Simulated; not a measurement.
## Sb_O (+1) in a 54-atom cell of CaO (Fm-3m)

Wanted: the geometry of Sb_O at charge +1 in CaO (Fm-3m), and the states that it brings. We take a cell of 54 host atoms with 1 O taken out and 1 Sb put in.

Method: plane-wave PAW DFT, r2SCAN; relaxation and single points of a defect supercell at fixed charge in a uniform background.

## 1. Starting point

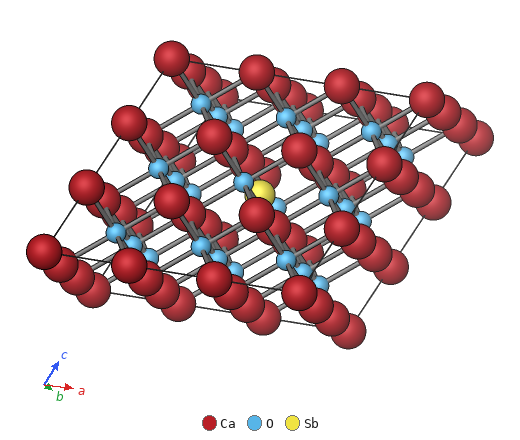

The cell as given, from a free direction (calcium red, oxygen blue, antimony yellow). Bonds to atoms that aren't drawn are left out. Some periodic images of atoms are drawn too.

The cell holds 54 atoms: 27 Ca, 26 O and 1 Sb. Cell: a = 10.173 Å, b = 10.173 Å, c = 10.173 Å, α = 60.0°, β = 60.0°, γ = 60.0°. It derives from CaO (space group Fm-3m). Nearest the centre at fractional (0.500, 0.500, 0.500): Sb28 at 0.00 Å, Ca51 at 2.40 Å, Ca47 at 2.40 Å, Ca35 at 2.40 Å, Ca45 at 2.40 Å, Ca29 at 2.40 Å, Ca33 at 2.40 Å, O22 at 3.39 Å. The cell carries charge +1.

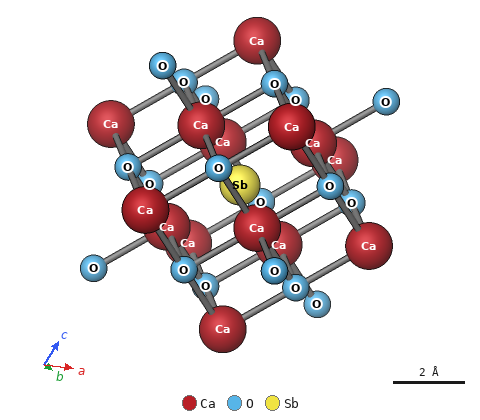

The atoms within 5 Å of the centre.

Screening for the image-charge correction: ε∞ = 3.85, ε0 = 16.67, computed on the host (DFPT, PBEsol, on the r2SCAN cell), and a cell off the functional's own equilibrium shifts the ionic part.

The cell's shortest repeat is 10.2 Å.

## 2. Relaxing the atoms, r2SCAN

Random displacements of about 0.05 Å break the site symmetry at the start, so that the relaxation can reach a distorted minimum if there is one. Forces are taken at one point at (¼, ¼, ¼). The cell holds 1 electron fewer than the neutral one, with a uniform background that keeps it neutral on the whole.

A first try with fixed occupations did not converge (60 cycles in all, 68 s). This run has a Fermi–Dirac width of 0.01 eV.

The input, qp1.relax_smeared/input.yaml:

```yaml
crystal:
  lattice:
    - [0.0, 7.19307716, 7.19307716]
    - [7.19307716, 0.0, 7.19307716]
    - [7.19307716, 7.19307716, 0.0]
  atoms:
    - { symbol: Ca, position: [0.0, 0.0, 0.0] }
    - { symbol: O, position: [0.16666667, 0.16666667, 0.16666667] }
    - { symbol: Ca, position: [0.0, 0.0, 0.33333333] }
    - { symbol: O, position: [0.16666667, 0.16666667, 0.5] }
    - { symbol: Ca, position: [0.0, 0.0, 0.66666667] }
    - { symbol: O, position: [0.16666667, 0.16666667, 0.83333333] }
    - { symbol: Ca, position: [0.0, 0.33333333, 0.0] }
    - { symbol: O, position: [0.16666667, 0.5, 0.16666667] }
    - { symbol: Ca, position: [0.0, 0.33333333, 0.33333333] }
    - { symbol: O, position: [0.16666667, 0.5, 0.5] }
    - { symbol: Ca, position: [0.0, 0.33333333, 0.66666667] }
    - { symbol: O, position: [0.16666667, 0.5, 0.83333333] }
    - { symbol: Ca, position: [0.0, 0.66666667, 0.0] }
    - { symbol: O, position: [0.16666667, 0.83333333, 0.16666667] }
    - { symbol: Ca, position: [0.0, 0.66666667, 0.33333333] }
    - { symbol: O, position: [0.16666667, 0.83333333, 0.5] }
    - { symbol: Ca, position: [0.0, 0.66666667, 0.66666667] }
    - { symbol: O, position: [0.16666667, 0.83333333, 0.83333333] }
    - { symbol: Ca, position: [0.33333333, 0.0, 0.0] }
    - { symbol: O, position: [0.5, 0.16666667, 0.16666667] }
    - { symbol: Ca, position: [0.33333333, 0.0, 0.33333333] }
    - { symbol: O, position: [0.5, 0.16666667, 0.5] }
    - { symbol: Ca, position: [0.33333333, 0.0, 0.66666667] }
    - { symbol: O, position: [0.5, 0.16666667, 0.83333333] }
    - { symbol: Ca, position: [0.33333333, 0.33333333, 0.0] }
    - { symbol: O, position: [0.5, 0.5, 0.16666667] }
    - { symbol: Ca, position: [0.33333333, 0.33333333, 0.33333333] }
    - { symbol: Sb, position: [0.5, 0.5, 0.5] }
    - { symbol: Ca, position: [0.33333333, 0.33333333, 0.66666667] }
    - { symbol: O, position: [0.5, 0.5, 0.83333333] }
    - { symbol: Ca, position: [0.33333333, 0.66666667, 0.0] }
    - { symbol: O, position: [0.5, 0.83333333, 0.16666667] }
    - { symbol: Ca, position: [0.33333333, 0.66666667, 0.33333333] }
    - { symbol: O, position: [0.5, 0.83333333, 0.5] }
    - { symbol: Ca, position: [0.33333333, 0.66666667, 0.66666667] }
    - { symbol: O, position: [0.5, 0.83333333, 0.83333333] }
    - { symbol: Ca, position: [0.66666667, 0.0, 0.0] }
    - { symbol: O, position: [0.83333333, 0.16666667, 0.16666667] }
    - { symbol: Ca, position: [0.66666667, 0.0, 0.33333333] }
    - { symbol: O, position: [0.83333333, 0.16666667, 0.5] }
    - { symbol: Ca, position: [0.66666667, 0.0, 0.66666667] }
    - { symbol: O, position: [0.83333333, 0.16666667, 0.83333333] }
    - { symbol: Ca, position: [0.66666667, 0.33333333, 0.0] }
    - { symbol: O, position: [0.83333333, 0.5, 0.16666667] }
    - { symbol: Ca, position: [0.66666667, 0.33333333, 0.33333333] }
    - { symbol: O, position: [0.83333333, 0.5, 0.5] }
    - { symbol: Ca, position: [0.66666667, 0.33333333, 0.66666667] }
    - { symbol: O, position: [0.83333333, 0.5, 0.83333333] }
    - { symbol: Ca, position: [0.66666667, 0.66666667, 0.0] }
    - { symbol: O, position: [0.83333333, 0.83333333, 0.16666667] }
    - { symbol: Ca, position: [0.66666667, 0.66666667, 0.33333333] }
    - { symbol: O, position: [0.83333333, 0.83333333, 0.5] }
    - { symbol: Ca, position: [0.66666667, 0.66666667, 0.66666667] }
    - { symbol: O, position: [0.83333333, 0.83333333, 0.83333333] }
  host:
    repeats: [3, 3, 3]
    atoms:
      - { symbol: Ca, position: [0.0, 0.0, 0.0] }
      - { symbol: O, position: [0.5, 0.5, 0.5] }
total_charge: 1
basis:
  ecutwfc: 500
  xc_grid: 2
hamiltonian:
  xc: r2scan
  pseudopotentials: { kind: paw, paw: { folder: soft_1 } }
kpoints:
  mp_grid: { grid: [1, 1, 1], shift: [0.25, 0.25, 0.25] }
scf:
  occupations: { method: fermi_dirac, width: 0.01 }
  max_iter: 60
output:
  forces: true
  charged_corrections:
    epsilon: 3.85
    static_epsilon: 16.67
    defect_position: [0.5, 0.5, 0.5]
relax:
  f_tol: 0.02
  max_steps: 80
  random_displacement: { amplitude: 0.05, seed: 3752 }
checkpoint:
  write: "../qp1.relax_smeared.run"
  compress: false
  write_wavefunctions: true
  write_every: 100000
```

Run with:

```sh
> dft run input.yaml --threads 4 --pin off --max-ram 15073MiB --backend cpu --events-out ev --progress --plain --runs-dir out
```

Numbers of over 12 decimals in the logs are rounded to 6 here.

The program printed:

```text
[... repeated set-up lines and file paths are left out, and long positions are rounded to six places ...]
Engine: dft, aarch64-unknown-linux-gnu
Pseudopotentials: kind: paw
Pseudopotential: Ca, paw, valence charge 10, recommended cutoff 500 eV (meta_gga), soft_1/Ca.paw
Pseudopotential: O, paw, valence charge 6, recommended cutoff 500 eV (meta_gga), soft_1/O.paw
Pseudopotential: Sb, paw, valence charge 15, recommended cutoff 500 eV (meta_gga), soft_1/Sb.paw
Functional definition: r2SCAN
  parameter k0 = 0.174
  parameter k1 = 0.065
  parameter a1 = 4.9479
  exchange = r2scan_x(k0 = k0, k1 = k1, a1 = a1)
  correlation = r2scan_c
Crystal: 54 atoms, lattice volume = 744.345 Å³
Basis set: ecut = 500 eV, 18883 PW (Γ), exchange–correlation on 150×150×150 points (8 copies of the dense FFT grid, shifted against one another)
Bands: 274, of which v1, the nominal top of the filled ones, is band 220 counted from 1 (219 counted from 0)
Symmetry: 1 space group operations
k-points: 1
Non-local potential: Ca, projectors of the file, l = 0: 3, l = 1: 2, l = 2: 2
Non-local potential: O, projectors of the file, l = 0: 2, l = 1: 2, l = 2: 1
Non-local potential: Sb, projectors of the file, l = 0: 2, l = 1: 2, l = 2: 2, l = 3: 1
PAW form: soft (Blöchl's): semilocal exchange-correlation on the pseudo side does not see the compensation charge
PAW frozen core: Ca, regenerated for the run's functional (the file was generated under x = pbe(κ = 0.804, μ = 0.219515), c = pbe(β = 0.066725))
PAW frozen core: O, regenerated for the run's functional (the file was generated under x = pbe(κ = 0.804, μ = 0.219515), c = pbe(β = 0.066725))
PAW frozen core: Sb, regenerated for the run's functional (the file was generated under x = pbe(κ = 0.804, μ = 0.219515), c = pbe(β = 0.066725))
PAW one-centre angular grid: Ca, 302 points (default); XC on 160 Gauss nodes
PAW one-centre angular grid: O, 302 points (default); XC on 160 Gauss nodes
PAW one-centre angular grid: Sb, 590 points (default); XC on 160 Gauss nodes
Initial density: superposition of atomic densities (chi_scale 0.1, normalization cell, long waves kept (reshape's long-wave potential 0.34 eV rms))
Initial wavefunctions: pseudopotential atomic-orbital guess
Functional: x = r2scan, c = r2scan; τ floored in thin density (d = 2e-4 eV/Å³)
SCF iter   1: F=—  HF=-70576.041955 eV  |F-HF|=—  |Δ(HF+E_count)|=         —  Δρ=9.92e-2  dr2=9.42e1  dr2_τ=1.76e0  ethr=3.10e-3  ⟨swp⟩=9.0  Hψ=1476  notcnv=0  defer=44
preconditioner: auto → Kerker (q_TF=auto, 2.499 Å⁻¹)  [metal: Δε(μ)=0.013 eV  Ē_g=17.431 eV  σ=0.010 eV  W_gap=0.32  n_scr=180 (ndim 8)  ℏωp=26.4 eV  f_vac=0.000  D(μ)=89.97/eV (n_scr^D=1242)]
SCF iter   2: F=—  HF=-70564.633980 eV  |F-HF|=—  |Δ(HF+E_count)|=    1.14e1  Δρ=3.63e-2  dr2=2.23e1  dr2_τ=1.53e0  ethr=3.10e-3  ⟨swp⟩=3.0  Hψ=514  notcnv=0  defer=47
SCF iter   3: F=—  HF=-70563.444647 eV  |F-HF|=—  |Δ(HF+E_count)|=    1.19e0  Δρ=2.12e-2  dr2=9.89e0  dr2_τ=1.82e-1  ethr=3.10e-3  ⟨swp⟩=3.0  Hψ=542  notcnv=0  defer=47
SCF iter   4: F=—  HF=-70563.650241 eV  |F-HF|=—  |Δ(HF+E_count)|=   2.06e-1  Δρ=1.31e-2  dr2=1.44e0  dr2_τ=7.60e-2  ethr=2.25e-3  ⟨swp⟩=4.0  Hψ=460  notcnv=0  defer=47
SCF iter   5: F=—  HF=-70563.708170 eV  |F-HF|=—  |Δ(HF+E_count)|=   5.79e-2  Δρ=1.01e-2  dr2=1.08e0  dr2_τ=4.60e-2  ethr=3.27e-4  ⟨swp⟩=3.0  Hψ=407  notcnv=0  defer=47
SCF iter   6: F=—  HF=-70563.640761 eV  |F-HF|=—  |Δ(HF+E_count)|=   6.74e-2  Δρ=6.34e-3  dr2=4.84e-1  dr2_τ=1.18e-2  ethr=2.45e-4  ⟨swp⟩=2.0  Hψ=315  notcnv=0  defer=47
SCF iter   7: F=—  HF=-70563.618818 eV  |F-HF|=—  |Δ(HF+E_count)|=   2.19e-2  Δρ=4.17e-3  dr2=2.32e-1  dr2_τ=7.35e-3  ethr=1.10e-4  ⟨swp⟩=2.0  Hψ=315  notcnv=0  defer=47
SCF iter   8: F=—  HF=-70563.597654 eV  |F-HF|=—  |Δ(HF+E_count)|=   2.12e-2  Δρ=2.64e-3  dr2=6.99e-2  dr2_τ=2.18e-3  ethr=5.27e-5  ⟨swp⟩=3.0  Hψ=321  notcnv=0  defer=47
SCF iter   9: F=—  HF=-70563.602113 eV  |F-HF|=—  |Δ(HF+E_count)|=   4.46e-3  Δρ=4.42e-3  dr2=2.07e-1  dr2_τ=5.91e-3  ethr=1.59e-5  ⟨swp⟩=3.0  Hψ=321  notcnv=0  defer=47  recentre
SCF iter  10: F=—  HF=-70563.594691 eV  |F-HF|=—  |Δ(HF+E_count)|=   7.42e-3  Δρ=1.99e-3  dr2=4.35e-2  dr2_τ=6.30e-4  ethr=1.59e-5  ⟨swp⟩=3.0  Hψ=321  notcnv=0  defer=47
SCF iter  11: F=—  HF=-70563.592717 eV  |F-HF|=—  |Δ(HF+E_count)|=   1.97e-3  Δρ=6.27e-4  dr2=3.98e-3  dr2_τ=9.63e-5  ethr=9.89e-6  ⟨swp⟩=3.0  Hψ=234  notcnv=0  defer=47
SCF iter  12: F=—  HF=-70563.594296 eV  |F-HF|=—  |Δ(HF+E_count)|=   1.58e-3  Δρ=6.27e-4  dr2=4.14e-3  dr2_τ=1.40e-4  ethr=9.05e-7  ⟨swp⟩=2.0  Hψ=463  notcnv=0  defer=47
SCF iter  13: F=—  HF=-70563.594177 eV  |F-HF|=—  |Δ(HF+E_count)|=   1.19e-4  Δρ=2.40e-4  dr2=5.69e-4  dr2_τ=1.99e-5  ethr=9.05e-7  ⟨swp⟩=1.0  Hψ=227  notcnv=0  defer=47
SCF iter  14: F=—  HF=-70563.594198 eV  |F-HF|=—  |Δ(HF+E_count)|=   2.11e-5  Δρ=2.45e-4  dr2=6.35e-4  dr2_τ=2.03e-5  ethr=1.29e-7  ⟨swp⟩=2.0  Hψ=308  notcnv=0  defer=47
SCF iter  15: F=—  HF=-70563.594185 eV  |F-HF|=—  |Δ(HF+E_count)|=   1.30e-5  Δρ=1.22e-4  dr2=1.50e-4  dr2_τ=3.20e-6  ethr=1.29e-7  ⟨swp⟩=1.0  Hψ=227  notcnv=0  defer=47
SCF iter  16: F=—  HF=-70563.594184 eV  |F-HF|=—  |Δ(HF+E_count)|=   1.21e-6  Δρ=4.63e-5  dr2=1.88e-5  dr2_τ=7.39e-7  ethr=3.41e-8  ⟨swp⟩=1.0  Hψ=227  notcnv=0  defer=47
SCF iter  17: F=—  HF=-70563.594186 eV  |F-HF|=—  |Δ(HF+E_count)|=   1.81e-6  Δρ=4.50e-5  dr2=2.18e-5  dr2_τ=8.64e-7  ethr=2.27e-9  ⟨swp⟩=4.0  Hψ=774  notcnv=0
SCF iter  18: F=-70563.594183 eV  HF=-70563.594185 eV  |F-HF|=1.95e-6  |Δ(HF+E_count)|=   3.89e-7  Δρ=2.09e-5  dr2=3.89e-6  dr2_τ=1.55e-7  ethr=2.27e-9  ⟨swp⟩=2.0  Hψ=699  notcnv=0
SCF 1 converged in 18 iterations: F = -70563.594183 eV  dr2 = 3.89e-6
  greatest PAW one-centre occupation: 0.996 electrons in one spin orbital (limit 2), on the Sb atom at site 27 (counted from 0), in its partial waves of l = 2
relax step   1: F+E_penalty+E_count = -70563.59418327 eV  Δ(F+E_penalty+E_count) = +0.000e0 eV  max|allowed force component| = 8.856e0 eV/Å  Δτ_max = 0.0000 Å  (18 SCF iters, dr2 threshold 1.00e-5 eV, accepted)
[... the SCF cycles and remarks between the steps are left out from here to the last step ...]
relax step   2: F+E_penalty+E_count = -70569.38641657 eV  Δ(F+E_penalty+E_count) = -5.792e0 eV  max|allowed force component| = 2.949e0 eV/Å  Δτ_max = 0.1949 Å  (13 SCF iters, dr2 threshold 1.00e-4 eV, accepted)
relax step   3: F+E_penalty+E_count = -70570.88965956 eV  Δ(F+E_penalty+E_count) = -1.503e0 eV  max|allowed force component| = 6.416e-1 eV/Å  Δτ_max = 0.1849 Å  (14 SCF iters, dr2 threshold 1.00e-4 eV, accepted)
[...]
SCF iter   2: F=—  HF=-70571.138466 eV  |F-HF|=—  |Δ(HF+E_count)|=   1.25e-1  Δρ=1.08e-2  dr2=1.31e0  dr2_τ=3.84e-2  ethr=1.11e-4  ⟨swp⟩=2.0  Hψ=404  notcnv=0  defer=47
SCF iter   3: F=—  HF=-70571.026470 eV  |F-HF|=—  |Δ(HF+E_count)|=   1.12e-1  Δρ=5.57e-3  dr2=3.63e-1  dr2_τ=5.05e-3  ethr=1.11e-4  ⟨swp⟩=2.0  Hψ=315  notcnv=0  defer=47
SCF iter   4: F=—  HF=-70571.014049 eV  |F-HF|=—  |Δ(HF+E_count)|=   1.24e-2  Δρ=4.10e-3  dr2=1.95e-1  dr2_τ=2.13e-3  ethr=8.24e-5  ⟨swp⟩=1.0  Hψ=227  notcnv=0  defer=47
SCF iter   5: F=—  HF=-70571.007285 eV  |F-HF|=—  |Δ(HF+E_count)|=   6.76e-3  Δρ=5.32e-4  dr2=3.01e-3  dr2_τ=7.65e-5  ethr=4.44e-5  ⟨swp⟩=1.0  Hψ=227  notcnv=0  defer=47
SCF iter   6: F=—  HF=-70571.008819 eV  |F-HF|=—  |Δ(HF+E_count)|=   1.53e-3  Δρ=2.22e-3  dr2=5.71e-2  dr2_τ=9.61e-4  ethr=6.83e-7  ⟨swp⟩=2.0  Hψ=420  notcnv=0  defer=47
SCF iter   7: F=—  HF=-70571.007478 eV  |F-HF|=—  |Δ(HF+E_count)|=   1.34e-3  Δρ=9.33e-4  dr2=1.03e-2  dr2_τ=1.29e-4  ethr=6.83e-7  ⟨swp⟩=2.0  Hψ=420  notcnv=0  defer=47
SCF iter   8: F=—  HF=-70571.007682 eV  |F-HF|=—  |Δ(HF+E_count)|=   2.04e-4  Δρ=1.30e-3  dr2=2.01e-2  dr2_τ=2.08e-4  ethr=6.83e-7  ⟨swp⟩=2.0  Hψ=228  notcnv=0  defer=47
SCF iter   9: F=—  HF=-70571.007344 eV  |F-HF|=—  |Δ(HF+E_count)|=   3.37e-4  Δρ=6.95e-4  dr2=5.71e-3  dr2_τ=7.89e-5  ethr=6.83e-7  ⟨swp⟩=2.0  Hψ=309  notcnv=0  defer=47
SCF iter  10: F=—  HF=-70571.007197 eV  |F-HF|=—  |Δ(HF+E_count)|=   1.47e-4  Δρ=3.01e-4  dr2=1.08e-3  dr2_τ=1.11e-5  ethr=6.83e-7  ⟨swp⟩=1.0  Hψ=227  notcnv=0  defer=47
SCF iter  11: F=—  HF=-70571.007154 eV  |F-HF|=—  |Δ(HF+E_count)|=   4.34e-5  Δρ=1.90e-4  dr2=4.29e-4  dr2_τ=4.33e-6  ethr=2.44e-7  ⟨swp⟩=2.0  Hψ=307  notcnv=0  defer=47
SCF iter  12: F=—  HF=-70571.007162 eV  |F-HF|=—  |Δ(HF+E_count)|=   7.88e-6  Δρ=7.26e-5  dr2=6.16e-5  dr2_τ=3.67e-7  ethr=9.75e-8  ⟨swp⟩=1.0  Hψ=227  notcnv=0  defer=47
SCF iter  13: F=—  HF=-70571.008587 eV  |F-HF|=—  |Δ(HF+E_count)|=   1.43e-3  Δρ=1.12e-5  dr2=1.37e-6  dr2_τ=1.70e-8  ethr=1.40e-8  ⟨swp⟩=1.0  Hψ=274  notcnv=0  defer=47
SCF iter  14: F=—  HF=-70571.008587 eV  |F-HF|=—  |Δ(HF+E_count)|=   4.18e-8  Δρ=1.03e-5  dr2=1.21e-6  dr2_τ=2.45e-8  ethr=3.12e-10  ⟨swp⟩=2.0  Hψ=309  notcnv=0  defer=47
SCF iter  15: F=-70571.008587 eV  HF=-70571.008587 eV  |F-HF|=2.84e-8  |Δ(HF+E_count)|=   3.41e-8  Δρ=2.37e-6  dr2=5.48e-8  dr2_τ=2.06e-9  ethr=2.27e-11  ⟨swp⟩=3.0  Hψ=830  notcnv=0
SCF 10 converged in 15 iterations: F = -70571.008587 eV  dr2 = 5.48e-8
relax step  10: F+E_penalty+E_count = -70571.00858677 eV  Δ(F+E_penalty+E_count) = -2.769e-4 eV  max|allowed force component| = 1.466e-2 eV/Å  Δτ_max = 0.0106 Å  (15 SCF iters, accepted)
NSCF: frozen V_eff on 1 k-points
the band table was solved once a step of the walk had ended and its energy, with any forces and stress, was formed, with the checks that follow a solve (1146 applications of the Hamiltonian). They found nothing against the state; [...]
iter 1 solved again at ethr=1.26e-11 eV; its pass at ethr=3.10e-3 eV (dr2=5.56e-8 eV) is discarded
SCF iter   1: F=—  HF=-70571.008587 eV  |F-HF|=—  |Δ(HF+E_count)|=         —  Δρ=2.37e-6  dr2=5.48e-8  dr2_τ=2.06e-9  ethr=1.26e-11  ⟨swp⟩=1.0  Hψ=764  notcnv=0
SCF iter   2: F=—  HF=-70571.008587 eV  |F-HF|=—  |Δ(HF+E_count)|=   2.65e-8  Δρ=9.12e-6  dr2=9.58e-7  dr2_τ=1.77e-8  ethr=1.25e-11  ⟨swp⟩=4.0  Hψ=773  notcnv=0  recentre
SCF iter   3: F=-70571.008587 eV  HF=-70571.008587 eV  |F-HF|=5.46e-9  |Δ(HF+E_count)|=   2.61e-8  Δρ=1.16e-6  dr2=1.24e-8  dr2_τ=5.11e-10  ethr=1.25e-11  ⟨swp⟩=2.0  Hψ=779  notcnv=0
SCF 11 converged in 3 iterations: F = -70571.008587 eV  dr2 = 1.24e-8
NSCF: frozen V_eff on 1 k-points
the band table was solved once a step of the walk had ended and its energy, with any forces and stress, was formed, with the checks that follow a solve (890 applications of the Hamiltonian). They found nothing against the state; [...]
SCF converged after 3 iterations
Free energy (F): -70571.008587 eV
Harris-Foulkes:  -70571.008587 eV  (|F-HF|=5.46e-9)
Internal energy: -70570.975105 eV  (E = F + TS)
E sigma→0 (E₀):  -70570.991846 eV
Entropy (-TS):   -0.033482 eV (-0.620 meV/atom)
Fermi energy:    9.165500 eV
--- Per-component energies (eV) ---
  E_band       = -3047.032903
  E_kinetic    = 11533.760575
  E_local      = -24837.117600  (includes V_loc(G=0)·N_el)
  E_nonlocal   = 4157.522364
  E_hartree    = 8367.797273
  E_xc         = -5423.220717
  E_vxc        = -7686.447431  (∫ρ·V_xc dr)
  E_paw        = -32371.238332  (= ΣΔE_a)
  E_vpaw       = -3420.992708  (= ΣTr[D̂ρ^β])
  E_aug_tail   = 0.006981  (compensation charges beyond the density's cutoff)
  E_vtau       = 470.640527  (kinetic-family band-sum trace: ∫τ·v_τ [+ j·A + Jᵃ·Aᵃ] dr)
  E_ewald      = -31992.203266
  E_core_change = -6.282382  (= ΣΔE_core)
  E_smearing   = -0.033482  (= −TS)
  E_closure    = -0.000000  (closes the sum)
  E_deformation_potential = 19.795888  (in the stress; not in F)
  Σ components = -70571.008587   (vs F -70571.008587, Δ=0.00e0)
--- Forces (eV/Å), atoms counted from 1 ---
  atom   1  Ca    -0.00151058    -0.00112703    -0.00110356
  atom   2  O     -0.00019181    -0.00316503    -0.00175997
  [... 9 atoms left out ...]
  atom  12  O     -0.00420214    -0.00422536     0.00238301
  [... 15 atoms left out ...]
  atom  28  Sb    -0.00142038    -0.00056629     0.00039615
  atom  29  Ca    -0.01111330    -0.00612482     0.00272017
  atom  30  O      0.00303216     0.00303017    -0.00491987
  [... 1 atom left out ...]
  atom  32  O     -0.00142372     0.00319765    -0.00361186
  atom  33  Ca    -0.01302479     0.00035515    -0.00621491
  [... 1 atom left out ...]
  atom  35  Ca     0.00103225     0.01024436     0.01143806
  [... 9 atoms left out ...]
  atom  45  Ca     0.00049579    -0.01120934    -0.01104744
  [... 1 atom left out ...]
  atom  47  Ca     0.01358205    -0.00129240     0.00744885
  [... 3 atoms left out ...]
  atom  51  Ca     0.01237395     0.00405604    -0.00037949
  [... 3 atoms left out ...]
  max |Σ_I F_I| component: 5.52e-2 eV/Å
--- Charged-cell corrections in eV (Makov–Payne, q = +1.000 e, ε = 16.670) ---
  F (periodic)     = -70571.008587  (uncorrected; the corrections below are reported, never added to it)
  E_corr1          = +0.137647  (monopole, q²α_M/2εL)
  F Makov-Payne    = -70570.870939  (F + E_corr1; no measured alignment; for a localised charge, not one spread in a band: unchecked)
  no potential alignment in this run, which stands beside a crystal: run the host's input off dft write-host-input, and read the two finished runs by dft place-levels (neither reads a slab, a wire or a sheet, whose cell leaves a vacuum)
--- Band table (eV) ---
  k-point 0: bands = ["-31.1790", "-31.1511", "-31.1351", "-31.1350", [... 266 left out ...] "16.1492", "16.2256", "16.2258", "16.2398"]
--- Relaxed structure (10 steps of the walk, 7 accepted, 0 SCFs on fresh bases) ---
  F+E_penalty+E_count = -70571.00858677 eV   max|allowed force component| = 1.466e-2 eV/Å
  atoms:
    - { symbol: Ca, position: [9.539213708784644e-5, -0.000161, -0.000688] }
    - { symbol: O, position: [0.166330, 0.165980, 0.165375] }
    [... 9 atoms left out ...]
    - { symbol: O, position: [0.164864, 0.499830, 0.834532] }
    [... 15 atoms left out ...]
    - { symbol: Sb, position: [0.500050, 0.499847, 0.499385] }
    - { symbol: Ca, position: [0.311825, 0.311697, 0.684682] }
    - { symbol: O, position: [0.500275, 0.499977, 0.837807] }
    [... 1 atom left out ...]
    - { symbol: O, position: [0.500116, 0.835008, 0.164059] }
    - { symbol: Ca, position: [0.311849, 0.685257, 0.311184] }
    [... 1 atom left out ...]
    - { symbol: Ca, position: [0.314603, 0.688073, 0.687485] }
    [... 9 atoms left out ...]
    - { symbol: Ca, position: [0.685591, 0.311695, 0.311114] }
    [... 1 atom left out ...]
    - { symbol: Ca, position: [0.688461, 0.314352, 0.687354] }
    [... 3 atoms left out ...]
    - { symbol: Ca, position: [0.688426, 0.687891, 0.313846] }
    [... 3 atoms left out ...]
```

Wall time 4.6 min (4 threads of Arm Neoverse V2, shared host); peak memory 1.9 GiB; 18 min of CPU time.

[end of part 1 of 2]

[Logs are printed without paths, hosts, clocks, repeated set-up lines and the standing remarks that a program may print on its own settings, such as how far it seeks lower states.]

[Hosts, paths, dates, database ids (printed as entryN), source tags and the programs' standing remarks are cut or masked in the printed files.]

[A defect's name tells the site on which it was built; relaxed atoms can leave that site.]

[For some hosts the program warned that the k-mesh of the response run may be too coarse for force constants and the static dielectric constant; such warnings are not shown here.]
